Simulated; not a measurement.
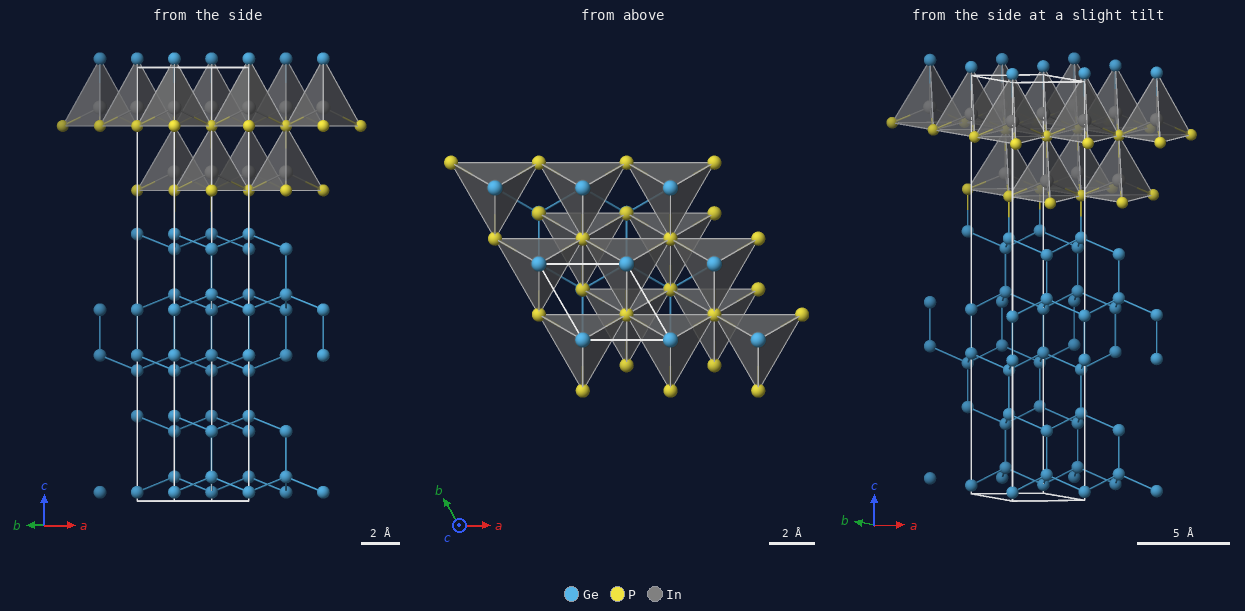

A polyhedral picture of a periodic stack of two materials, seen from the side, from above and from the side at a slight tilt; the box is the simulation cell in a reduced setting, and 2×2 cells are drawn in the plane (a layer on the cell's face shows at both ends).

Q: Name the layers and the planes on which they meet.

A: Ge (1 1 1) (Fd-3m, 10 atoms) and InP (1 1 1) (F-43m, 4 atoms).

Q: Give the in-plane cell and the period of the stack.

A: The in-plane vectors are 3.97 and 3.97 Å long, those of Ge, to which InP is strained; the stack repeats after 23.1 Å.

The atoms and the stacking vector were relaxed with DFT LDA, scalar-relativistic, plane waves, PAW, the in-plane cell held. The two parents, named as they started, are listed structures, not always the stable forms, and thin layers can change their stacking on relaxation.

The LDA cell relaxation behind this (14 atoms in its input) took 5.2 min (wall time) on 4 threads of Arm Neoverse V2, with a peak memory of 1.7 GiB. The host was shared, and the program was a development build.
